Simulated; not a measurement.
# C₂HSi (doublet): correlated methods under varied settings at a displaced geometry (v1)

What do other methods and options give for C₂HSi (doublet) at this geometry, and how long do they take?

Method: the settings change from run to run; program: unnamed code, Gaussian basis.

23 further runs of the same task are left out: 8 that didn't finish, 15 set aside as unsound or not needed. Runs told in other sessions of the task aren't counted.

## (1) The geometry

The geometry is a PBE0/def2-TZVP stationary point (not a proven minimum) with its atoms shifted at random (size 0.040 Å).

4 atoms, charge 0, spin multiplicity 2.

Atoms are counted from 1 here; the program's logs count them from 0.

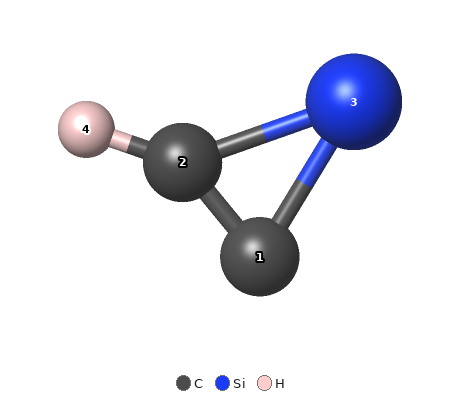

The geometry (carbon dark grey, silicon blue, hydrogen pink); atoms are numbered from 1 in the order of the file.

## (2) CCSD(T) on ROHF/def2-SVP

Contents of in.yaml:

```yaml
crystal:
  periodic: [false, false, false]
  atoms:
    - {symbol: C, position_ang: [-0.023677, -0.835773, 0.800246]}
    - {symbol: C, position_ang: [-0.024510, 0.426963, 1.040314]}
    - {symbol: Si, position_ang: [0.023454, 0.131261, -0.850466]}
    - {symbol: H, position_ang: [-0.079323, 1.213925, 1.765325]}
basis:
  gaussian: {orbitals: def2-SVP, point_charges: [{charge: 1.00, position_ang: [4.892, 0.698, -0.700]}]}
magnetization: {spin_polarized: false, initial_magnetization: 1}
hamiltonian: {pseudopotentials: {relativity: none}}
correlation: {method: ccsd_t, electrons: outside_noble_gas}
```

Command:

```bash
dft run in.yaml --threads 1 --pin off --events-out ev --progress --plain --max-ram 2393MiB
```

The program printed:

```text
Functional definition: HF
  name "HF"
  cite "Fock, Z. Phys. 61, 126 (1930) doi:10.1007/BF01340294"
  parent pbe
  exchange = exact_x
  correlation = 0
509 factors; integrals over basis functions are off by at most 1.1e-3 eV
mean field evaluation 1: about -9928.7652 eV, gradient 2.2e1 eV
mean field evaluation 2: about -9928.7697 eV, gradient 2.2e1 eV
mean field evaluation 4: about -9930.5742 eV, gradient 3.1e0 eV
mean field evaluation 8: about -9930.6522 eV, gradient 2.2e-1 eV
mean field evaluation 16: about -9928.7667 eV, gradient 2.2e1 eV
mean field evaluation 32: about -9927.4217 eV, gradient 2.3e0 eV
mean field evaluation 64: about -9927.5296 eV, gradient 2.9e0 eV
mean field evaluation 96: about -9929.0079 eV, gradient 8.7e-1 eV
mean field evaluation 128: about -9926.8996 eV, gradient 5.1e-1 eV
mean field -9930.65512160 eV, -364.9448444791 hartree, gradient 2.4e-6 eV, S^2 0.750000; 4 other end points of the search recorded, 0 dependent functions left out
mean field evaluation 160: about -9929.3777 eV, gradient 1.9e0 eV
determinant -9930.65512160 eV, -364.9448444791 hartree, with singles and doubles -9939.95875546 eV, -365.2867467171 hartree
determinant -9929.01128569 eV, -364.8844346235 hartree, with singles and doubles -9938.44957319 eV, -365.2312852915 hartree
7 core orbitals not correlated: weight in the atoms' cores, before any rotation towards them, 1.000 or more for the frozen orbitals, at most 0.000 for the correlated occupied ones
reference -9930.65512160 eV, -364.9448444791 hartree; 7, 6 occupied and 37, 38 virtual orbitals, 509 factors
second order -8.56871213 eV of doubles, -0.10404843 eV of singles
cycle   1  -9.30309973 eV  change    5.3e-4 eV  update   1.9e-3
cycle   2  -9.30383604 eV  change   -7.4e-4 eV  update   1.4e-3
cycle   3  -9.30296649 eV  change    8.7e-4 eV  update   6.3e-4
cycle   4  -9.30332461 eV  change   -3.6e-4 eV  update   3.1e-4
cycle   5  -9.30385052 eV  change   -5.3e-4 eV  update   1.0e-4
cycle   6  -9.30390107 eV  change   -5.1e-5 eV  update   6.1e-5
cycle   7  -9.30381335 eV  change    8.8e-5 eV  update   3.6e-5
cycle   8  -9.30380345 eV  change    9.9e-6 eV  update   1.3e-5
perturbative correction -0.48822827 eV, -0.0179420579 hartree
Total energy: -9940.44715331 eV, -365.3046950072 hartree
```

Wall time 3.6 s (1 thread of Arm Neoverse V1, shared host).

From the report: correlation -9.7920 eV; T1 0.028; largest double amplitude 0.08.

## (3) CCSDT(Q)/B on UHF/STO-3G

Contents of in.yaml:

```yaml
crystal:
  periodic: [false, false, false]
  atoms:
    - {symbol: C, position_ang: [-0.023677, -0.835773, 0.800246]}
    - {symbol: C, position_ang: [-0.024510, 0.426963, 1.040314]}
    - {symbol: Si, position_ang: [0.023454, 0.131261, -0.850466]}
    - {symbol: H, position_ang: [-0.079323, 1.213925, 1.765325]}
basis:
  gaussian: {orbitals: STO-3G}
magnetization: {spin_polarized: true, initial_magnetization: 1}
correlation: {method: ccsdt_q_b, electrons: valence, diis_vectors: 4}
scf: {omitted_lower_state_checks: [cluster_reference]}
output: {forces: true}
```

Same command.

The program printed:

```text
Functional definition: HF
  name "HF"
  cite "Fock, Z. Phys. 61, 126 (1930) doi:10.1007/BF01340294"
  parent pbe
  exchange = exact_x
  correlation = 0
these checks for a lower state are left out or cut short: cluster_reference
357 factors; integrals over basis functions are off by at most 2.5e-8 eV
mean field evaluation 1: about -9816.3366 eV, gradient 1.2e1 eV
mean field evaluation 2: about -9816.3720 eV, gradient 1.2e1 eV
mean field evaluation 4: about -9817.7968 eV, gradient 2.1e0 eV
mean field evaluation 8: about -9817.9864 eV, gradient 3.5e-1 eV
mean field evaluation 16: about -9818.0036 eV, gradient 2.2e-6 eV
mean field -9818.00359597 eV, -360.8049772700 hartree, gradient 2.2e-6 eV, S^2 0.850061; 0 other end points of the search recorded, 0 dependent functions left out
7 core orbitals not correlated: weight in the atoms' cores, before any rotation towards them, 1.000 or more for the frozen orbitals, at most 0.000 for the correlated occupied ones
reference -9818.00359597 eV, -360.8049772700 hartree; 7, 6 occupied and 6, 7 virtual orbitals, 357 factors
second order -4.01685468 eV of doubles, -0.00000000 eV of singles
cycle   1  -4.38125720 eV  change   -3.6e-1 eV  update   1.0e-1
cycle   2  -4.78177984 eV  change   -4.0e-1 eV  update   5.1e-2
cycle   3  -5.01749320 eV  change   -2.4e-1 eV  update   3.2e-2
cycle   4  -5.02815527 eV  change   -1.1e-2 eV  update   1.3e-2
cycle   5  -5.03356762 eV  change   -5.4e-3 eV  update   7.0e-3
cycle   6  -5.03556932 eV  change   -2.0e-3 eV  update   3.4e-3
cycle   7  -5.03748549 eV  change   -1.9e-3 eV  update   2.0e-3
cycle   8  -5.03828153 eV  change   -8.0e-4 eV  update   8.3e-4
cycle   9  -5.03855561 eV  change   -2.7e-4 eV  update   4.0e-4
cycle  10  -5.03865964 eV  change   -1.0e-4 eV  update   2.2e-4
cycle  11  -5.03881185 eV  change   -1.5e-4 eV  update   1.2e-4
cycle  12  -5.03888365 eV  change   -7.2e-5 eV  update   7.2e-5
cycle  13  -5.03891914 eV  change   -3.5e-5 eV  update   3.7e-5
cycle  14  -5.03894742 eV  change   -2.8e-5 eV  update   2.3e-5
cycle  15  -5.03894769 eV  change   -2.6e-7 eV  update   1.3e-5
cycle  16  -5.03895212 eV  change   -4.4e-6 eV  update   7.1e-6
cycle  17  -5.03895063 eV  change    1.5e-6 eV  update   5.0e-6
cycle  18  -5.03895251 eV  change   -1.9e-6 eV  update   3.3e-6
cycle  19  -5.03895395 eV  change   -1.4e-6 eV  update   2.2e-6
cycle  20  -5.03895481 eV  change   -8.6e-7 eV  update   1.5e-6
cycle  21  -5.03895528 eV  change   -4.7e-7 eV  update   1.0e-6
cycle  22  -5.03895503 eV  change    2.5e-7 eV  update   6.6e-7
perturbative correction -0.02764659 eV, -0.0010159935 hartree
the calculation of the forces begins
Total energy: -9823.07019759 eV, -360.9911714452 hartree
Atom 0 at    -0.023677    -0.835773     0.800246 Å, force     0.071247    -3.460251    -1.613333 eV/Å
Atom 1 at    -0.024510     0.426963     1.040314 Å, force    -0.070122     2.974564    -0.927140 eV/Å
Atom 2 at     0.023454     0.131261    -0.850466 Å, force    -0.014666    -0.442406     1.566879 eV/Å
Atom 3 at    -0.079323     1.213925     1.765325 Å, force     0.013541     0.928094     0.973594 eV/Å
Dipole moment:     0.001343     0.247718    -0.190790 e Å
Checks for a lower state left out: cluster_reference
```

Wall time 14 s (1 thread of Arm Neoverse V1, shared host); peak memory 0.32 GiB.

From the report: ⟨S²⟩ of the determinant 0.850 (pure doublet: 0.75); correlation -5.0666 eV; T1 0.033; largest double amplitude 0.13.

## (4) CCSD on ROHF/def2-SVP

Contents of in.yaml:

```yaml
crystal:
  periodic: [false, false, false]
  atoms:
    - {symbol: C, position_ang: [-0.023677, -0.835773, 0.800246]}
    - {symbol: C, position_ang: [-0.024510, 0.426963, 1.040314]}
    - {symbol: Si, position_ang: [0.023454, 0.131261, -0.850466]}
    - {symbol: H, position_ang: [-0.079323, 1.213925, 1.765325]}
basis:
  gaussian: {orbitals: def2-SVP, point_charges: [{charge: 0.50, position_ang: [2.798, 0.580, -0.530]}]}
magnetization: {spin_polarized: false, initial_magnetization: 1}
correlation: {method: ccsd, electrons: valence, diis_vectors: 4}
```

The command is unchanged.

The program printed:

```text
Functional definition: HF
  name "HF"
  cite "Fock, Z. Phys. 61, 126 (1930) doi:10.1007/BF01340294"
  parent pbe
  exchange = exact_x
  correlation = 0
509 factors; integrals over basis functions are off by at most 1.1e-3 eV
mean field evaluation 1: about -9928.7385 eV, gradient 2.2e1 eV
mean field evaluation 2: about -9928.7429 eV, gradient 2.2e1 eV
mean field evaluation 4: about -9930.5088 eV, gradient 3.1e0 eV
mean field evaluation 8: about -9930.5889 eV, gradient 2.3e-1 eV
mean field evaluation 16: about -9928.7400 eV, gradient 2.2e1 eV
mean field evaluation 32: about -9930.5570 eV, gradient 8.8e-1 eV
mean field evaluation 64: about -9927.4051 eV, gradient 1.3e0 eV
mean field evaluation 96: about -9924.7472 eV, gradient 9.9e-4 eV
mean field evaluation 128: about -9926.4645 eV, gradient 4.3e0 eV
mean field -9930.59220572 eV, -364.9425323631 hartree, gradient 2.1e-6 eV, S^2 0.750000; 4 other end points of the search recorded, 0 dependent functions left out
mean field evaluation 160: about -9930.7940 eV, gradient 3.9e-1 eV
determinant -9930.59220572 eV, -364.9425323631 hartree, with singles and doubles -9939.90649821 eV, -365.2848262985 hartree
determinant -9929.20145691 eV, -364.8914232869 hartree, with singles and doubles -9938.63123464 eV, -365.2379612269 hartree
7 core orbitals not correlated: weight in the atoms' cores, before any rotation towards them, 1.000 or more for the frozen orbitals, at most 0.000 for the correlated occupied ones
reference -9930.59220572 eV, -364.9425323631 hartree; 7, 6 occupied and 37, 38 virtual orbitals, 509 factors
second order -8.58195383 eV of doubles, -0.10440648 eV of singles
cycle   1  -9.31374906 eV  change    5.4e-4 eV  update   2.0e-3
cycle   2  -9.31455918 eV  change   -8.1e-4 eV  update   1.5e-3
cycle   3  -9.31366465 eV  change    8.9e-4 eV  update   7.6e-4
cycle   4  -9.31406514 eV  change   -4.0e-4 eV  update   4.2e-4
cycle   5  -9.31477309 eV  change   -7.1e-4 eV  update   2.2e-4
cycle   6  -9.31469283 eV  change    8.0e-5 eV  update   1.6e-4
cycle   7  -9.31477290 eV  change   -8.0e-5 eV  update   1.1e-4
cycle   8  -9.31456515 eV  change    2.1e-4 eV  update   5.2e-5
cycle   9  -9.31458429 eV  change   -1.9e-5 eV  update   2.8e-5
cycle  10  -9.31457456 eV  change    9.7e-6 eV  update   1.8e-5
cycle  11  -9.31458915 eV  change   -1.5e-5 eV  update   1.1e-5
cycle  12  -9.31460418 eV  change   -1.5e-5 eV  update   5.4e-6
Total energy: -9939.90680990 eV, -365.2848377530 hartree
```

It took 3.5 s on 1 thread of Arm Neoverse V1, shared host.

From the report: correlation -9.3146 eV; T1 0.028; largest double amplitude 0.07.

## (5) MRCISD+Q(relaxed)(1,4)/6-31G

Edit in.yaml of step 4 so:

```diff
@@ -8,4 +8,4 @@
 basis:
-  gaussian: {orbitals: def2-SVP, point_charges: [{charge: 0.50, position_ang: [2.798, 0.580, -0.530]}]}
+  gaussian: {orbitals: 6-31G}
 magnetization: {spin_polarized: false, initial_magnetization: 1}
-correlation: {method: ccsd, electrons: valence, diis_vectors: 4}
+correlation: {method: fic_mrcisd_q_relaxed, electrons: valence, active_space: {window: {electrons: 1, orbitals: 4}, states: [{multiplicity: 2, weights: [0.5, 1, 1]}], root: 1}}
```

Same command.

The program printed:

```text
Functional definition: HF
  name "HF"
  cite "Fock, Z. Phys. 61, 126 (1930) doi:10.1007/BF01340294"
  parent pbe
  exchange = exact_x
  correlation = 0
745 factors; integrals over basis functions are off by at most 1.0e-7 eV
mean field evaluation 1: about -9931.1896 eV, gradient 1.8e1 eV
mean field evaluation 2: about -9931.1979 eV, gradient 1.8e1 eV
mean field evaluation 4: about -9932.5355 eV, gradient 2.7e0 eV
mean field evaluation 8: about -9932.6252 eV, gradient 1.2e-1 eV
mean field evaluation 16: about -9932.3197 eV, gradient 3.5e0 eV
mean field -9932.62531150 eV, -365.0172476224 hartree, gradient 5.4e-6 eV, S^2 0.750000; 2 other end points of the search recorded, 0 dependent functions left out
reference -9932.62531150 eV, -365.0172476224 hartree; 14, 13 occupied and 19, 20 virtual orbitals, 745 factors
state -9932.44248406 eV, -365.0105288380 hartree
state -9930.45796865 eV, -364.9375992417 hartree
state -9927.92295165 eV, -364.8444390853 hartree
contracted CI cycle   1: correlation 0.00000000 eV, 0.0000000000 hartree, residual 1.87e1 eV
contracted CI cycle   2: correlation -5.46457859 eV, -0.2008195591 hartree, residual 3.87e0 eV
contracted CI cycle   3: correlation -5.80375038 eV, -0.2132838927 hartree, residual 1.18e0 eV
contracted CI cycle   4: correlation -5.83716787 eV, -0.2145119628 hartree, residual 4.20e-1 eV
contracted CI cycle   5: correlation -5.84182758 eV, -0.2146832040 hartree, residual 1.57e-1 eV
contracted CI cycle   6: correlation -5.84251426 eV, -0.2147084389 hartree, residual 5.40e-2 eV
contracted CI cycle   7: correlation -5.84259410 eV, -0.2147113730 hartree, residual 1.95e-2 eV
contracted CI cycle   8: correlation -5.84260439 eV, -0.2147117512 hartree, residual 6.85e-3 eV
contracted CI cycle   9: correlation -5.84260567 eV, -0.2147117980 hartree, residual 2.53e-3 eV
contracted CI cycle  10: correlation -5.84260584 eV, -0.2147118043 hartree, residual 9.50e-4 eV
contracted CI cycle  11: correlation -5.84260586 eV, -0.2147118052 hartree, residual 3.64e-4 eV
state -9932.44248406 eV, -365.0105288380 hartree; corrected -9939.03872301 eV, -365.2529361481 hartree
contracted CI cycle   1: correlation 0.00000000 eV, 0.0000000000 hartree, residual 1.88e1 eV
contracted CI cycle   2: correlation -5.74523574 eV, -0.2111335193 hartree, residual 3.99e0 eV
contracted CI cycle   3: correlation -6.12525918 eV, -0.2250991230 hartree, residual 1.34e0 eV
contracted CI cycle   4: correlation -6.17324225 eV, -0.2268624683 hartree, residual 5.23e-1 eV
contracted CI cycle   5: correlation -6.18086821 eV, -0.2271427172 hartree, residual 2.22e-1 eV
contracted CI cycle   6: correlation -6.18220204 eV, -0.2271917346 hartree, residual 9.44e-2 eV
contracted CI cycle   7: correlation -6.18245404 eV, -0.2272009955 hartree, residual 3.86e-2 eV
contracted CI cycle   8: correlation -6.18249705 eV, -0.2272025761 hartree, residual 1.61e-2 eV
contracted CI cycle   9: correlation -6.18250469 eV, -0.2272028566 hartree, residual 6.79e-3 eV
contracted CI cycle  10: correlation -6.18250604 eV, -0.2272029062 hartree, residual 2.66e-3 eV
contracted CI cycle  11: correlation -6.18250624 eV, -0.2272029139 hartree, residual 9.96e-4 eV
contracted CI cycle  12: correlation -6.18250627 eV, -0.2272029149 hartree, residual 3.97e-4 eV
state -9930.45796865 eV, -364.9375992417 hartree; corrected -9937.55809442 eV, -365.1985240512 hartree
contracted CI cycle   1: correlation -0.00000000 eV, -0.0000000000 hartree, residual 1.86e1 eV
contracted CI cycle   2: correlation -5.58338027 eV, -0.2051854403 hartree, residual 4.21e0 eV
contracted CI cycle   3: correlation -6.01624758 eV, -0.2210930206 hartree, residual 1.38e0 eV
contracted CI cycle   4: correlation -6.06908366 eV, -0.2230347107 hartree, residual 5.32e-1 eV
contracted CI cycle   5: correlation -6.07779487 eV, -0.2233548420 hartree, residual 2.68e-1 eV
contracted CI cycle   6: correlation -6.07966541 eV, -0.2234235829 hartree, residual 1.33e-1 eV
contracted CI cycle   7: correlation -6.08040920 eV, -0.2234509165 hartree, residual 1.00e-1 eV
contracted CI cycle   8: correlation -6.08100149 eV, -0.2234726828 hartree, residual 1.15e-1 eV
contracted CI cycle   9: correlation -6.07468277 eV, -0.2232404741 hartree, residual 8.76e-1 eV
contracted CI cycle  10: correlation -6.07968688 eV, -0.2234243719 hartree, residual 8.61e-2 eV
contracted CI cycle  11: correlation -6.07991560 eV, -0.2234327771 hartree, residual 3.66e-2 eV
contracted CI cycle  12: correlation -6.07995978 eV, -0.2234344009 hartree, residual 1.82e-2 eV
contracted CI cycle  13: correlation -6.07996804 eV, -0.2234347044 hartree, residual 9.76e-3 eV
contracted CI cycle  14: correlation -6.07997172 eV, -0.2234348395 hartree, residual 5.48e-3 eV
contracted CI cycle  15: correlation -6.07997291 eV, -0.2234348833 hartree, residual 3.68e-3 eV
contracted CI cycle  16: correlation -6.07997419 eV, -0.2234349304 hartree, residual 6.01e-3 eV
contracted CI cycle  17: correlation -6.07996947 eV, -0.2234347567 hartree, residual 1.28e-2 eV
contracted CI cycle  18: correlation -6.07997181 eV, -0.2234348429 hartree, residual 2.75e-3 eV
contracted CI cycle  19: correlation -6.07997207 eV, -0.2234348523 hartree, residual 1.69e-3 eV
contracted CI cycle  20: correlation -6.07997214 eV, -0.2234348551 hartree, residual 7.98e-4 eV
state -9927.92295165 eV, -364.8444390853 hartree; corrected -9935.02600715 eV, -365.1054715604 hartree
WARN: 1 active orbitals are nearly empty or full. The corrections depend on them more than the energy does, and are more stable in an active space without them
Total energy: -9937.55809442 eV, -365.1985240512 hartree
```

It took 1.9 s on 1 thread of Arm Neoverse V1, shared host.

From the report: 4 determinants; active occupations (of the averaged states) 0.40, 0.40, 0.20, 0.00. The report marks this result as in doubt.

## (6) CCSD on UHF/cc-pVDZ

Contents of in.yaml:

```yaml
crystal:
  periodic: [false, false, false]
  atoms:
    - {symbol: C, position_ang: [-0.023677, -0.835773, 0.800246]}
    - {symbol: C, position_ang: [-0.024510, 0.426963, 1.040314]}
    - {symbol: Si, position_ang: [0.023454, 0.131261, -0.850466]}
    - {symbol: H, position_ang: [-0.079323, 1.213925, 1.765325]}
basis:
  gaussian: {orbitals: cc-pVDZ}
magnetization: {spin_polarized: true, initial_magnetization: 1}
hamiltonian: {pseudopotentials: {relativity: scalar}}
correlation: {method: ccsd, electrons: outside_noble_gas}
accuracy: high
scf: {lower_state_search: off}
```

The command is unchanged.

The program printed:

```text
Functional definition: HF
  name "HF"
  cite "Fock, Z. Phys. 61, 126 (1930) doi:10.1007/BF01340294"
  parent pbe
  exchange = exact_x
  correlation = 0
these checks for a lower state are left out or cut short: stability, starts, cluster_reference, orbital_swaps, neighbouring_geometries, increment
1111 factors; integrals over basis functions are off by at most 3.5e-9 eV
mean field evaluation 1: about -9948.6449 eV, gradient 1.7e1 eV
mean field evaluation 2: about -9948.6541 eV, gradient 1.7e1 eV
mean field evaluation 4: about -9950.6745 eV, gradient 2.2e0 eV
mean field evaluation 8: about -9950.7880 eV, gradient 1.9e-1 eV
mean field evaluation 16: about -9950.7912 eV, gradient 3.0e-8 eV
mean field -9950.79121303 eV, -365.6848321902 hartree, gradient 3.5e-8 eV, S^2 0.794200; 0 other end points of the search recorded, 0 dependent functions left out
7 core orbitals not correlated: weight in the atoms' cores, before any rotation towards them, 1.000 or more for the frozen orbitals, at most 0.000 for the correlated occupied ones
reference -9950.79121303 eV, -365.6848321902 hartree; 7, 6 occupied and 37, 38 virtual orbitals, 1111 factors
second order -8.37727139 eV of doubles, -0.00000000 eV of singles
cycle   1  -8.69239037 eV  change   -3.2e-1 eV  update   9.4e-2
cycle   2  -9.05097218 eV  change   -3.6e-1 eV  update   3.4e-2
cycle   3  -9.13372001 eV  change   -8.3e-2 eV  update   1.9e-2
cycle   4  -9.13666304 eV  change   -2.9e-3 eV  update   8.2e-3
cycle   5  -9.13947974 eV  change   -2.8e-3 eV  update   4.3e-3
cycle   6  -9.14006211 eV  change   -5.8e-4 eV  update   2.3e-3
cycle   7  -9.14045133 eV  change   -3.9e-4 eV  update   1.0e-3
cycle   8  -9.14063138 eV  change   -1.8e-4 eV  update   4.8e-4
cycle   9  -9.14057149 eV  change    6.0e-5 eV  update   2.4e-4
cycle  10  -9.14055764 eV  change    1.4e-5 eV  update   1.1e-4
cycle  11  -9.14057393 eV  change   -1.6e-5 eV  update   5.7e-5
cycle  12  -9.14056018 eV  change    1.4e-5 eV  update   2.5e-5
cycle  13  -9.14055427 eV  change    5.9e-6 eV  update   1.1e-5
cycle  14  -9.14054651 eV  change    7.8e-6 eV  update   4.2e-6
cycle  15  -9.14054545 eV  change    1.1e-6 eV  update   1.9e-6
cycle  16  -9.14054550 eV  change   -5.1e-8 eV  update   9.5e-7
cycle  17  -9.14054559 eV  change   -8.9e-8 eV  update   5.5e-7
cycle  18  -9.14054543 eV  change    1.6e-7 eV  update   3.0e-7
cycle  19  -9.14054524 eV  change    1.9e-7 eV  update   1.9e-7
cycle  20  -9.14054511 eV  change    1.3e-7 eV  update   1.3e-7
cycle  21  -9.14054513 eV  change   -1.8e-8 eV  update   8.6e-8
cycle  22  -9.14054510 eV  change    2.8e-8 eV  update   5.8e-8
cycle  23  -9.14054513 eV  change   -3.1e-8 eV  update   3.9e-8
cycle  24  -9.14054474 eV  change    3.9e-7 eV  update   1.3e-7
cycle  25  -9.14054478 eV  change   -4.2e-8 eV  update   4.3e-8
cycle  26  -9.14054476 eV  change    2.5e-8 eV  update   1.7e-8
cycle  27  -9.14054477 eV  change   -8.1e-9 eV  update   7.1e-9
cycle  28  -9.14054477 eV  change   -1.2e-9 eV  update   3.2e-9
cycle  29  -9.14054477 eV  change   2.9e-10 eV  update   1.4e-9
Total energy: -9959.93175779 eV, -366.0207410147 hartree
Relativity: scalar
Checks for a lower state left out: stability, starts, cluster_reference, orbital_swaps, neighbouring_geometries, increment
```

Run time: 4.4 s. Hardware: 1 thread of Arm Neoverse V1, shared host.

From the report: ⟨S²⟩ of the determinant 0.794 (pure doublet: 0.75); correlation -9.1405 eV; T1 0.025; largest double amplitude 0.08.

(Part 1 of 2 ends here.)
